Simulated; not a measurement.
# Sr₂NiWO₆: magnetic order against temperature

Sr₂NiWO₆ in the tetragonal space group I4/m; a = 5.557 Å and c = 7.913 Å. Classical Heisenberg spins (640 of them), simulated by Monte Carlo with exchange couplings computed with PBE with a Hubbard term (U − J = 6.0 eV on Ni, a chosen value on which the result depends).

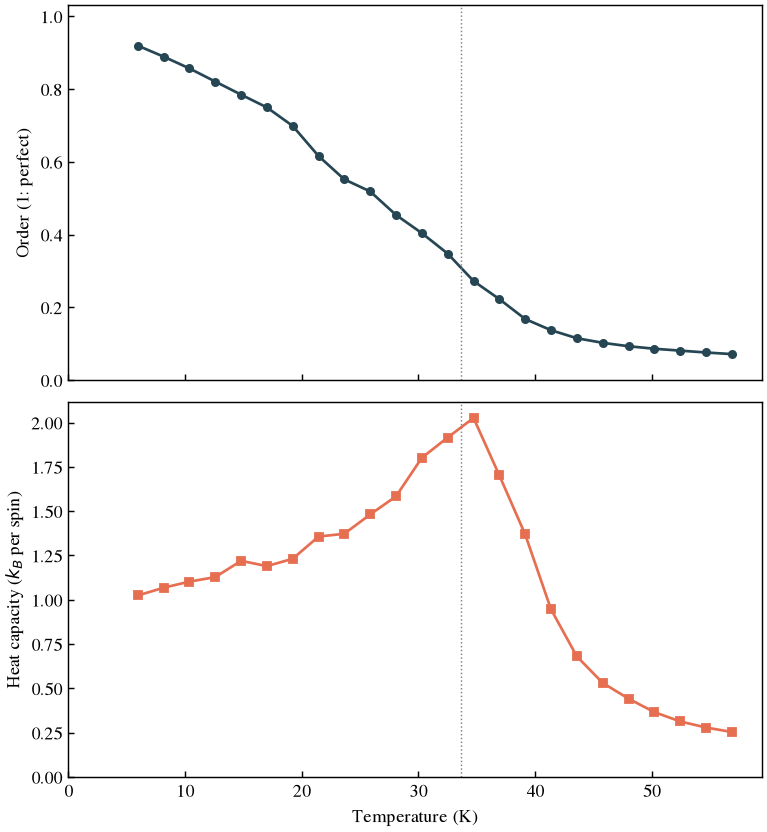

The heat capacity peaks near 34 K, where the antiferromagnetic order breaks down; the grid of temperatures makes this uncertain by some 2 K. Mean-field theory with the same couplings puts the transition at 50 K, about 50 % higher, because it leaves out the fluctuations of neighbouring spins. Couplings and temperature belong to the order that was computed; the real material may order differently. Above the peak a little order remains because the simulated piece of crystal is finite, and the scatter of the points is statistical. Towards low temperature the heat capacity tends to one k_B per spin, not to zero: the spins are classical vectors.

The run (SCF, exchange couplings and bands, from a saved state, PBE+U, spin-polarised, Sr2NiWO6, 20 atoms, k-mesh 6×3×6, cutoff 420 eV) took 23 min on 4 threads of Arm Neoverse V2, shared host. The earlier runs whose files it reads are not counted.
